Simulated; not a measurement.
**AlH (singlet): trial inputs and their diagnosis at distance Al1–H2 = 4.604 Å**

3 inputs are run for AlH (singlet) as typed; the log has to tell whether the result can be used and what must change.

Computed with an electronic-structure code, Gaussian basis. Level: the settings change from run to run.

17 further runs of the same task are left out: 10 that didn't finish, 7 set aside as unsound or not needed.

### Step 1. What is computed

The geometry derives from a PBE0/def2-TZVP stationary point (not a proven minimum). One bond is set to the value named and the two fragments are kept rigid.

2 atoms, charge 0, spin multiplicity 1.

Atoms are counted from 1 here; the program's logs count them from 0.

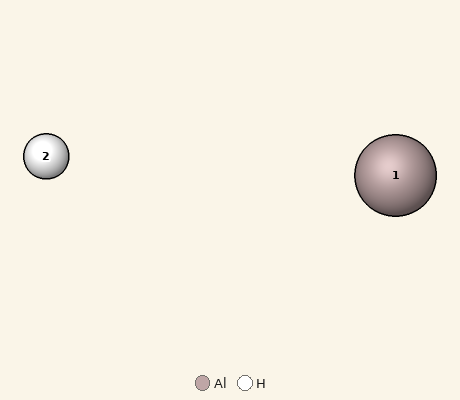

The structure; aluminium light grey, hydrogen white; atoms are numbered from 1 in the order of the file.

### Step 2. Input 1

Contents of in.yaml:

```yaml
crystal:
  periodic: [false, false, false]
  atoms:
    - {symbol: Al, position_ang: [0.000000, 0.000000, 0.000000]}
    - {symbol: H, position_ang: [0.000000, 0.000000, 4.604000]}
basis:
  gaussian: {orbitals: pcseg-2}
correlation: {method: sc_nevpt2, electrons: outside_noble_gas, active_space: {window: {electrons: 2, orbitals: 2}}}
magnetization: {spin_polarized: true, initial_magnetization: 0}
```

Command:

```
$ dft run in.yaml --threads 1 --pin off --events-out ev --progress --plain --max-ram 2393MiB
```

The log of the run:

```text
Error: invalid value for `correlation.active_space`: it starts from restricted Hartree–Fock orbitals; set hamiltonian.xc: hf without magnetization.spin_polarized
```

Wall time 0.03 s (1 thread of Arm Neoverse V2, shared host).

What is wrong: The run was refused. An active space is asked on unrestricted orbitals. Fix: drop spin_polarized: true.

### Step 3. Input 2

Contents of in.yaml:

```yaml
crystal:
  periodic: [false, false, false]
  atoms:
    - {symbol: Al, position_ang: [0.000000, 0.000000, 0.000000]}
    - {symbol: H, position_ang: [0.000000, 0.000000, 4.604000]}
basis:
  gaussian: {orbitals: x2c-TZVPPall, point_charges: [{charge: 1.00, position_ang: [3.114, -0.762, 0.995]}]}
correlation: {active_space: {window: {electrons: 6, orbitals: 2}}}
```

The command is unchanged.

The log of the run:

```text
Functional definition: HF
  name "HF"
  cite "Fock, Z. Phys. 61, 126 (1930) doi:10.1007/BF01340294"
  parent pbe
  exchange = exact_x
  correlation = 0
310 factors; integrals over basis functions are off by at most 4.3e-4 eV
mean field evaluation 1: about -6602.3239 eV, gradient 1.1e1 eV
mean field evaluation 2: about -6602.3241 eV, gradient 1.1e1 eV
mean field evaluation 4: about -6602.9883 eV, gradient 8.9e0 eV
mean field evaluation 8: about -6604.6808 eV, gradient 1.6e0 eV
mean field evaluation 16: about -6604.7000 eV, gradient 1.6e-6 eV
mean field evaluation 32: about -6604.2927 eV, gradient 1.0e-4 eV
mean field -6604.69996146 eV, -242.7182467573 hartree, gradient 2.7e-6 eV, S^2 0.000000; 1 other end points of the search recorded, 0 dependent functions left out
reference -6604.69996146 eV, -242.7182467573 hartree; 7, 7 occupied and 49, 49 virtual orbitals, 310 factors
Error: 6 electrons in 2 orbitals form no window around the highest filled level of the reference
```

It took 0.24 s on 1 thread of Arm Neoverse V2, shared host.

Diagnosis: The run stopped with an error. The active window can't be built from these electrons and orbitals. Fix: choose counts that fit the spin, the electrons and the basis.

### Step 4. Input 3

Contents of in.yaml:

```yaml
crystal:
  periodic: [false, false, false]
  atoms:
    - {symbol: Al, position_ang: [0.000000, 0.000000, 0.000000]}
    - {symbol: H, position_ang: [0.000000, 0.000000, 4.604000]}
basis:
  gaussian: {orbitals: def2-TZVP}
correlation: {method: sc_nevpt2, electrons: outside_noble_gas, active_space: {window: {electrons: 2, orbitals: 4}}}
frozen_core: true
output: {forces: true}
```

Same command.

The log of the run:

```text
Error: YAML parse error: error: line 9 column 1: unknown field `frozen_core`, expected one of crystal, accuracy, basis, kpoints, hamiltonian, magnetization, projection, total_charge, correlation, batch, efield, external_charges, scf, relax, neb, saddle, md, ramp, phonons, dielectric, real_time, elastic, magnetic_configurations, gw, evaluate, workflow, output, checkpoint, execution
  --> <input>:9:1
   |
 7 |   gaussian: {orbitals: def2-TZVP}
 8 | correlation: {method: sc_nevpt2, electrons: outside_noble_gas, ac…
 9 | frozen_core: true
   | ^ unknown field `frozen_core`, expected one of crystal, accuracy, basis, kpoints, hamiltonian, magnetization, projection, total_charge, correlation, batch, efield, external_charges, scf, relax, neb, saddle, md, ramp, phonons, dielectric, real_time, elastic, magnetic_configurations, gw, evaluate, workflow, output, checkpoint, execution
10 | output: {forces: true}
   |
```

Wall time 0.03 s (1 thread of Arm Neoverse V2, shared host).

Diagnosis: The run was refused. The input holds a key that the program doesn't read here. Fix: remove it or spell it as the reference does.

### Step 5. How the runs ended

| input | level | ended | cause | time |
| --- | --- | --- | --- | --- |
| 1 | NEVPT2(2,2)/pcseg-2 | refused | an active space is asked on unrestricted orbitals | 0.03 s |
| 2 | CASSCF(6,2)/x2c-TZVPPall | stopped by an error | the active window can't be built from these electrons and orbitals | 0.24 s |
| 3 | NEVPT2(2,4)/def2-TZVP | refused | the input holds a key that the program doesn't read here | 0.03 s |

2 refused, 1 stopped by an error.
